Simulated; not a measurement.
# AlN: a line through a two-coordinate scan

One line of a two-coordinate grid on AlN (F-43m, No. 216; 4 atoms in the cell): equal normal strain along x, y and z is varied, at amplitude of mode 6 (564 cm⁻¹) = −0.041 Å.

Program: an electronic-structure code. Level of theory: DFT PBE, scalar-relativistic, plane waves, PAW. These are calculated values, not measurements.

6 further runs of the same task are left out: 6 set aside as unsound or not needed.

### 1 The structure to begin with

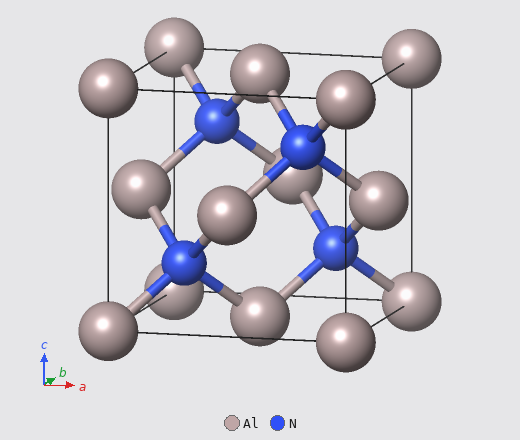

The starting structure, seen slightly off an axis (aluminium light grey, nitrogen blue). Atoms on the faces are drawn again on the opposite ones. The cell drawn here is the conventional one.

Structure file:

```cif
data_structure
_symmetry_space_group_name_H-M 'F-43m'
_symmetry_Int_Tables_number 216
_cell_length_a 4.4031
_cell_length_b 4.4031
_cell_length_c 4.4031
_cell_angle_alpha 90.000
_cell_angle_beta 90.000
_cell_angle_gamma 90.000
_cell_volume 85.37
loop_
_atom_site_label
_atom_site_type_symbol
_atom_site_symmetry_multiplicity
_atom_site_Wyckoff_symbol
_atom_site_fract_x
_atom_site_fract_y
_atom_site_fract_z
_atom_site_occupancy
Al1 Al 4 a 0.00000 0.00000 0.00000 1
N1 N 4 c 0.25000 0.25000 0.25000 1
```

It goes back to an entry of the Materials Project, which need not be the stable form.

This cell was relaxed beforehand with the same method: volume 10.67 Å³/atom, gap on the mesh 3.31 eV.

### 2 Plan of the line

The energy is mapped over a normal mode and a strain (zone-centre modes of the cell shown, which folds in the wave vector (0, 0, 1/2) of the primitive cell).

The axes are (1) amplitude of mode 6 (564 cm⁻¹), largest displacement in the unstrained cell: 11 values from −0.069 Å; (2) equal normal strain along x, y and z: 7 values from −2.50 %.

Nothing else is relaxed (the pattern is fixed in fractional coordinates). Energies count from the relaxed high-symmetry cell. Points are written as (first, second).

The modes come from a phonon run on the reference cell, made beforehand.

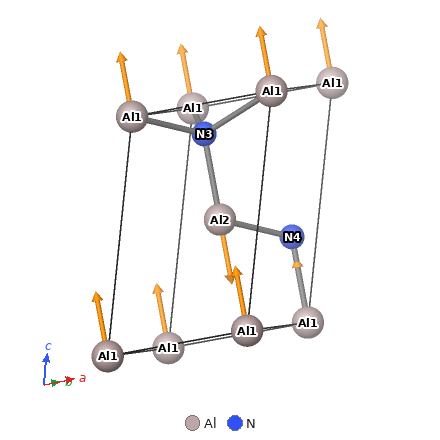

The reference structure; orange arrows give the pattern of the mode.

The patterns, per unit of each coordinate (Å):

| atom | x1 | y1 | z1 |
| --- | --- | --- | --- |
| Al1 | 0.577 | 0.577 | -0.577 |
| Al2 | -0.577 | -0.577 | 0.577 |
| N3 | -0.019 | -0.019 | 0.019 |
| N4 | 0.019 | 0.019 | -0.019 |

### 3 Point (−0.041 Å, −2.50 %)

The input, input.yaml:

```yaml
crystal:
  lattice:
    - [0.0, -2.1465290356, -2.1465290356]
    - [-2.1465290356, 0.0, -2.1465290356]
    - [2.1465290356, 2.1465290356, -4.2930580711]
  atoms:
    - { symbol: Al, position: [0.0027142358, 0.0027142358, -0.0081427073] }
    - { symbol: Al, position: [0.4972857642, 0.4972857642, 0.5081427073] }
    - { symbol: "N", position: [0.3749129439, 0.3749129439, 0.8752611682] }
    - { symbol: "N", position: [0.8750870561, 0.8750870561, 0.3747388318] }
basis:
  ecutwfc: 520.0
kpoints:
  mp_grid: { grid: [6, 6, 6] }
hamiltonian:
  xc: pbe
scf:
  occupations: { method: gaussian, width: 0.05 }
output:
  forces: true
  stress: true
  eigenvalues: true
```

Command:

```console
> dft run input.yaml --threads 1 --pin off --max-ram 2048MiB --backend cpu --events-out ev --progress --plain --runs-dir out
```

Output, cut to the lines that bear on the results:

```text
Warning: RAYON_NUM_THREADS=1 ignored (pool sized by the plan → 1); use --threads N
[...]
Pseudopotentials: kind: paw
Pseudopotential: Al, paw, valence charge 3, recommended cutoff 420 eV (normal), Al.paw
Pseudopotential: N, paw, valence charge 5, recommended cutoff 420 eV (normal), N.paw
Functional definition: PBE
[...]
Crystal: 4 atoms, lattice volume = 39.561 Å³
Basis set: ecut = 520 eV, 1075 PW (Γ), exchange–correlation on 48×48×80 points (8 copies of the dense FFT grid, shifted against one another)
Bands: 12, of which v1, the nominal top of the filled ones, is band 8 counted from 1 (7 counted from 0)
Symmetry: 6 space group operations
Space group: R3m (ITA 160), of the structure as read, at distance tolerance 3.4e-5 Å
k-points: 32 of 216 (time reversal used)
[...]
SCF iter   1: F=—  HF=-1848.214359 eV  |F-HF|=—  |Δ(HF+E_count)|=         —  Δρ=1.08e-3  dr2=1.15e-4  ethr=1.77e-3  ⟨swp⟩=5.7  Hψ=2535  notcnv=0
[...]
SCF iter   6: F=-1848.214636 eV  HF=-1848.214636 eV  |F-HF|=2.86e-10  |Δ(HF+E_count)|=   1.53e-8  Δρ=1.05e-6  dr2=1.96e-10  ethr=4.67e-11  ⟨swp⟩=1.9  Hψ=1297  notcnv=0
[...]
SCF converged after 6 iterations
Free energy (F): -1848.214636 eV
[...]
E sigma→0 (E₀):  -1848.214636 eV
Fermi energy:    9.288775 eV
[...]
--- Forces (eV/Å), atoms counted from 1 ---
  atom   1  Al     0.81163357     0.81163357    -0.81163357
  atom   2  Al    -0.89899782    -0.89899782     0.89899782
  atom   3  N      0.08232589     0.08232589    -0.08232589
  atom   4  N      0.00504570     0.00504570    -0.00504570
[...]
--- Stress (GPa, compression-positive) ---
       17.286495       0.084704      -0.084704
        0.084704      17.286495      -0.084704
       -0.084704      -0.084704      17.286495
  P = ⅓ Tr σ = 17.2865 GPa (172.865 kbar)
--- Band table (eV; the first three rows and the last of 32) ---
  k-point 0: bands = ["-7.7995", "-5.5016", "1.4534", "6.8417", "6.8417", "7.5315", "7.7195", "7.7195", "12.1354", "15.4132", "17.7382", "18.9579"]
[...]
```

It took 2.2 s on 1 thread of Arm Neoverse V1, shared host; peak memory 0.3 GiB.

Energy on the map's scale: 215 meV.

### 4 Point (−0.041 Å, −1.67 %)

Edit input.yaml of step 3 so:

```diff
@@ -2,5 +2,5 @@
   lattice:
-    - [0.0, -2.1465290356, -2.1465290356]
-    - [-2.1465290356, 0.0, -2.1465290356]
-    - [2.1465290356, 2.1465290356, -4.2930580711]
+    - [0.0, -2.164802052, -2.164802052]
+    - [-2.164802052, 0.0, -2.164802052]
+    - [2.164802052, 2.164802052, -4.3296041039]
   atoms:
```

Command:

```console
> dft run input.yaml --threads 1 --pin off --max-ram 2048MiB --backend cpu --events-out ev --progress --plain --runs-dir out
```

Output, cut to the lines that bear on the results:

```text
Warning: RAYON_NUM_THREADS=1 ignored (pool sized by the plan → 1); use --threads N
[...]
Pseudopotentials: kind: paw
Pseudopotential: Al, paw, valence charge 3, recommended cutoff 420 eV (normal), Al.paw
Pseudopotential: N, paw, valence charge 5, recommended cutoff 420 eV (normal), N.paw
Functional definition: PBE
[...]
Crystal: 4 atoms, lattice volume = 40.580 Å³
Basis set: ecut = 520 eV, 1105 PW (Γ), exchange–correlation on 48×48×80 points (8 copies of the dense FFT grid, shifted against one another)
Bands: 12, of which v1, the nominal top of the filled ones, is band 8 counted from 1 (7 counted from 0)
Symmetry: 6 space group operations
Space group: R3m (ITA 160), of the structure as read, at distance tolerance 3.4e-5 Å
k-points: 32 of 216 (time reversal used)
[...]
SCF iter   1: F=—  HF=-1848.304050 eV  |F-HF|=—  |Δ(HF+E_count)|=         —  Δρ=1.06e-3  dr2=1.24e-4  ethr=1.77e-3  ⟨swp⟩=5.7  Hψ=2520  notcnv=0
[...]
SCF iter   6: F=-1848.304335 eV  HF=-1848.304335 eV  |F-HF|=2.15e-10  |Δ(HF+E_count)|=   1.62e-8  Δρ=9.39e-7  dr2=1.45e-10  ethr=4.71e-11  ⟨swp⟩=1.8  Hψ=1245  notcnv=0
[...]
SCF converged after 6 iterations
Free energy (F): -1848.304335 eV
[...]
E sigma→0 (E₀):  -1848.304335 eV
Fermi energy:    9.006311 eV
[...]
--- Forces (eV/Å), atoms counted from 1 ---
  atom   1  Al     0.77903341     0.77903341    -0.77903341
  atom   2  Al    -0.86199640    -0.86199640     0.86199640
  atom   3  N      0.06268098     0.06268098    -0.06268098
  atom   4  N      0.02028875     0.02028875    -0.02028875
[...]
--- Stress (GPa, compression-positive) ---
       11.043266       0.077432      -0.077432
        0.077432      11.043266      -0.077432
       -0.077432      -0.077432      11.043266
  P = ⅓ Tr σ = 11.0433 GPa (110.433 kbar)
--- Band table (eV; the first three rows and the last of 32) ---
  k-point 0: bands = ["-7.9250", "-5.7026", "1.2871", "6.5713", "6.5713", "7.2564", "7.4421", "7.4421", "11.6320", "14.9022", "17.2864", "18.5205"]
[...]
```

Wall time 2.2 s (1 thread of Arm Neoverse V1, shared host); peak memory 0.3 GiB.

That is 125 meV from the zero.

### 5 Point (−0.041 Å, −0.83 %)

Edit input.yaml of step 4 so:

```diff
@@ -2,5 +2,5 @@
   lattice:
-    - [0.0, -2.164802052, -2.164802052]
-    - [-2.164802052, 0.0, -2.164802052]
-    - [2.164802052, 2.164802052, -4.3296041039]
+    - [0.0, -2.1832952252, -2.1832952252]
+    - [-2.1832952252, 0.0, -2.1832952252]
+    - [2.1832952252, 2.1832952252, -4.3665904504]
   atoms:
```

Command:

```console
> dft run input.yaml --threads 1 --pin off --max-ram 2048MiB --backend cpu --events-out ev --progress --plain --runs-dir out
```

Output, cut to the lines that bear on the results:

```text
[...]
SCF converged after 6 iterations
Free energy (F): -1848.357587 eV
[...]
E sigma→0 (E₀):  -1848.357587 eV
Fermi energy:    8.728319 eV
[...]
--- Forces (eV/Å), atoms counted from 1 ---
  atom   1  Al     0.74737431     0.74737431    -0.74737431
  atom   2  Al    -0.82609637    -0.82609637     0.82609637
  atom   3  N      0.04407935     0.04407935    -0.04407935
  atom   4  N      0.03464878     0.03464878    -0.03464878
[...]
--- Stress (GPa, compression-positive) ---
        5.339927       0.070868      -0.070868
        0.070868       5.339927      -0.070868
       -0.070868      -0.070868       5.339927
  P = ⅓ Tr σ = 5.3399 GPa (53.399 kbar)
--- Band table (eV; the first three rows and the last of 32) ---
  k-point 0: bands = ["-8.0479", "-5.8994", "1.1244", "6.3060", "6.3060", "6.9861", "7.1697", "7.1697", "11.1366", "14.3979", "16.8405", "18.0886"]
[...]
```

Run time: 2.2 s. Hardware: 1 thread of Arm Neoverse V1, shared host; peak memory 0.3 GiB.

On the map this point reads 72 meV.

### 6 Grid point (−0.041 Å, 0.00 %)

Edit input.yaml of step 5 so:

```diff
@@ -2,5 +2,5 @@
   lattice:
-    - [0.0, -2.1832952252, -2.1832952252]
-    - [-2.1832952252, 0.0, -2.1832952252]
-    - [2.1832952252, 2.1832952252, -4.3665904504]
+    - [0.0, -2.2015682416, -2.2015682416]
+    - [-2.2015682416, 0.0, -2.2015682416]
+    - [2.2015682416, 2.2015682416, -4.4031364832]
   atoms:
```

Command:

```console
> dft run input.yaml --threads 1 --pin off --max-ram 2048MiB --backend cpu --events-out ev --progress --plain --runs-dir out
```

Output, cut to the lines that bear on the results:

```text
Warning: RAYON_NUM_THREADS=1 ignored (pool sized by the plan → 1); use --threads N
[...]
Pseudopotentials: kind: paw
Pseudopotential: Al, paw, valence charge 3, recommended cutoff 420 eV (normal), Al.paw
Pseudopotential: N, paw, valence charge 5, recommended cutoff 420 eV (normal), N.paw
Functional definition: PBE
[...]
Crystal: 4 atoms, lattice volume = 42.683 Å³
Basis set: ecut = 520 eV, 1141 PW (Γ), exchange–correlation on 48×48×90 points (8 copies of the dense FFT grid, shifted against one another)
Bands: 12, of which v1, the nominal top of the filled ones, is band 8 counted from 1 (7 counted from 0)
Symmetry: 6 space group operations
Space group: R3m (ITA 160), of the structure as read, at distance tolerance 3.5e-5 Å
k-points: 32 of 216 (time reversal used)
[...]
SCF iter   1: F=—  HF=-1848.375479 eV  |F-HF|=—  |Δ(HF+E_count)|=         —  Δρ=1.01e-3  dr2=1.52e-4  ethr=1.77e-3  ⟨swp⟩=6.0  Hψ=2561  notcnv=0
[...]
SCF iter   6: F=-1848.375682 eV  HF=-1848.375682 eV  |F-HF|=1.39e-10  |Δ(HF+E_count)|=   1.58e-8  Δρ=6.95e-7  dr2=9.63e-11  ethr=4.32e-11  ⟨swp⟩=1.4  Hψ=1180  notcnv=0
[...]
SCF converged after 6 iterations
Free energy (F): -1848.375682 eV
[...]
E sigma→0 (E₀):  -1848.375682 eV
Fermi energy:    8.461132 eV
[...]
--- Forces (eV/Å), atoms counted from 1 ---
  atom   1  Al     0.71734727     0.71734727    -0.71734727
  atom   2  Al    -0.79208002    -0.79208002     0.79208002
  atom   3  N      0.02689372     0.02689372    -0.02689372
  atom   4  N      0.04783899     0.04783899    -0.04783899
[...]
--- Stress (GPa, compression-positive) ---
        0.262769       0.064677      -0.064677
        0.064677       0.262769      -0.064677
       -0.064677      -0.064677       0.262769
  P = ⅓ Tr σ = 0.2628 GPa (2.628 kbar)
--- Band table (eV; the first three rows and the last of 32) ---
  k-point 0: bands = ["-8.1654", "-6.0877", "0.9686", "6.0519", "6.0519", "6.7269", "6.9083", "6.9083", "10.6604", "13.9118", "16.4109", "17.6721"]
[...]
```

Run time: 2.3 s. Hardware: 1 thread of Arm Neoverse V1, shared host; peak memory 0.3 GiB.

That is 54 meV from the zero.

### 7 The run at (−0.041 Å, 0.83 %)

Edit input.yaml of step 6 so:

```diff
@@ -2,5 +2,5 @@
   lattice:
-    - [0.0, -2.2015682416, -2.2015682416]
-    - [-2.2015682416, 0.0, -2.2015682416]
-    - [2.2015682416, 2.2015682416, -4.4031364832]
+    - [0.0, -2.219841258, -2.219841258]
+    - [-2.219841258, 0.0, -2.219841258]
+    - [2.219841258, 2.219841258, -4.439682516]
   atoms:
```

Command:

```console
> dft run input.yaml --threads 1 --pin off --max-ram 2048MiB --backend cpu --events-out ev --progress --plain --runs-dir out
```

Output, cut to the lines that bear on the results:

```text
[...]
SCF converged after 6 iterations
Free energy (F): -1848.361847 eV
[...]
E sigma→0 (E₀):  -1848.361847 eV
Fermi energy:    8.201136 eV
[...]
--- Forces (eV/Å), atoms counted from 1 ---
  atom   1  Al     0.68850631     0.68850631    -0.68850631
  atom   2  Al    -0.75943303    -0.75943303     0.75943303
  atom   3  N      0.01083084     0.01083084    -0.01083084
  atom   4  N      0.06009643     0.06009643    -0.06009643
[...]
--- Stress (GPa, compression-positive) ---
       -4.304193       0.058884      -0.058884
        0.058884      -4.304193      -0.058884
       -0.058884      -0.058884      -4.304193
  P = ⅓ Tr σ = -4.3042 GPa (-43.042 kbar)
--- Band table (eV; the first three rows and the last of 32) ---
  k-point 0: bands = ["-8.2794", "-6.2700", "0.8177", "5.8055", "5.8055", "6.4752", "6.6545", "6.6545", "10.1970", "13.4375", "15.9917", "17.2655"]
[...]
```

Run time: 2.3 s. Hardware: 1 thread of Arm Neoverse V1, shared host; peak memory 0.3 GiB.

On the map this point reads 68 meV.

### 8 The run at (−0.041 Å, 1.67 %)

Edit input.yaml of step 7 so:

```diff
@@ -2,5 +2,5 @@
   lattice:
-    - [0.0, -2.219841258, -2.219841258]
-    - [-2.219841258, 0.0, -2.219841258]
-    - [2.219841258, 2.219841258, -4.439682516]
+    - [0.0, -2.2383344312, -2.2383344312]
+    - [-2.2383344312, 0.0, -2.2383344312]
+    - [2.2383344312, 2.2383344312, -4.4766688625]
   atoms:
```

Command:

```console
> dft run input.yaml --threads 1 --pin off --max-ram 2048MiB --backend cpu --events-out ev --progress --plain --runs-dir out
```

Output, cut to the lines that bear on the results:

```text
[...]
SCF converged after 6 iterations
Free energy (F): -1848.317653 eV
[...]
E sigma→0 (E₀):  -1848.317653 eV
Fermi energy:    7.945054 eV
[...]
--- Forces (eV/Å), atoms counted from 1 ---
  atom   1  Al     0.66046863     0.66046863    -0.66046863
  atom   2  Al    -0.72772738    -0.72772738     0.72772738
  atom   3  N     -0.00434453    -0.00434453     0.00434453
  atom   4  N      0.07160461     0.07160461    -0.07160461
[...]
--- Stress (GPa, compression-positive) ---
       -8.451171       0.053647      -0.053647
        0.053647      -8.451171      -0.053647
       -0.053647      -0.053647      -8.451171
  P = ⅓ Tr σ = -8.4512 GPa (-84.512 kbar)
--- Band table (eV; the first three rows and the last of 32) ---
  k-point 0: bands = ["-8.3913", "-6.4489", "0.6696", "5.5636", "5.5636", "6.2278", "6.4049", "6.4049", "9.7406", "12.9693", "15.5779", "16.8637"]
[...]
```

Run time: 2.7 s. Hardware: 1 thread of Arm Neoverse V1, shared host; peak memory 0.3 GiB.

On the map this point reads 112 meV.

### 9 Grid point (−0.041 Å, 2.50 %)

Edit input.yaml of step 8 so:

```diff
@@ -2,5 +2,5 @@
   lattice:
-    - [0.0, -2.2383344312, -2.2383344312]
-    - [-2.2383344312, 0.0, -2.2383344312]
-    - [2.2383344312, 2.2383344312, -4.4766688625]
+    - [0.0, -2.2566074476, -2.2566074476]
+    - [-2.2566074476, 0.0, -2.2566074476]
+    - [2.2566074476, 2.2566074476, -4.5132148953]
   atoms:
```

Command:

```console
> dft run input.yaml --threads 1 --pin off --max-ram 2048MiB --backend cpu --events-out ev --progress --plain --runs-dir out
```

Output, cut to the lines that bear on the results:

```text
[...]
SCF converged after 6 iterations
Free energy (F): -1848.246288 eV
[...]
E sigma→0 (E₀):  -1848.246288 eV
Fermi energy:    7.698736 eV
[...]
--- Forces (eV/Å), atoms counted from 1 ---
  atom   1  Al     0.63384769     0.63384769    -0.63384769
  atom   2  Al    -0.69765417    -0.69765417     0.69765417
  atom   3  N     -0.01832969    -0.01832969     0.01832969
  atom   4  N      0.08213763     0.08213763    -0.08213763
[...]
--- Stress (GPa, compression-positive) ---
      -12.117033       0.048811      -0.048811
        0.048811     -12.117033      -0.048811
       -0.048811      -0.048811     -12.117033
  P = ⅓ Tr σ = -12.1170 GPa (-121.170 kbar)
--- Band table (eV; the first three rows and the last of 32) ---
  k-point 0: bands = ["-8.4987", "-6.6204", "0.5277", "5.3317", "5.3317", "5.9903", "6.1653", "6.1653", "9.3016", "12.5178", "15.1790", "16.4758"]
[...]
```

Run time: 2.7 s. Hardware: 1 thread of Arm Neoverse V1, shared host; peak memory 0.3 GiB.

On the map this point reads 184 meV.

### 10 Results

| equal normal strain along x, y and z (%) | step | energy (meV) | slope (meV per %) | pressure (GPa) | band gap on the k-mesh (eV) | largest force on an atom (eV/Å) |
| --- | --- | --- | --- | --- | --- | --- |
| −2.50 | 3 | 215 | −131 | 17.3 | 3.139 | 1.56 |
| −1.67 | 4 | 125 | −85 | 11.0 | 3.129 | 1.49 |
| −0.83 | 5 | 72 | −42 | 5.3 | 3.118 | 1.43 |
| 0.00 | 6 | 54 | −2 | 0.3 | 3.106 | 1.37 |
| 0.83 | 7 | 68 | 35 | −4.3 | 3.094 | 1.31 |
| 1.67 | 8 | 112 | 70 | −8.5 | 3.081 | 1.26 |
| 2.50 | 9 | 184 | 102 | −12.1 | 3.067 | 1.21 |

Energies count from the relaxed high-symmetry cell. Slopes come from the forces (and the stress, where the cell changes), not from differences of energies.

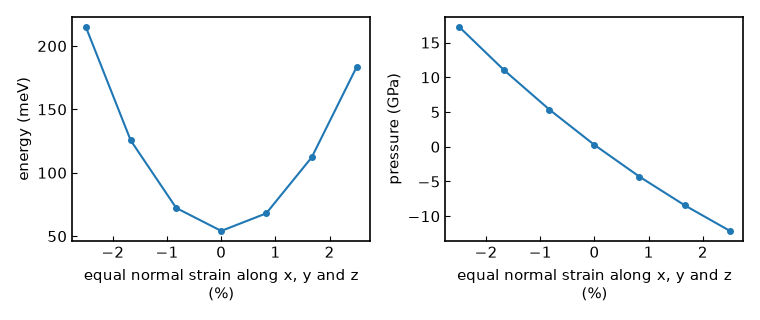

Energy and pressure along the line.

What this shows: The lowest point of the line is at 0.00 %, 54 meV from the zero. The highest point computed, at −2.50 %, lies 161 meV above the lowest. This is one cut through a surface in two coordinates; the map's lowest point lies off it. The cutoff or the k-mesh is coarse on purpose, so the map is rough. With the other coordinates free, the energies away from the reference would be the same or lower. The settings are coarse, so take the values as rough.

These are semilocal Kohn-Sham gaps, which aren't the measured quantity. Such gaps usually fall short of the measured ones.
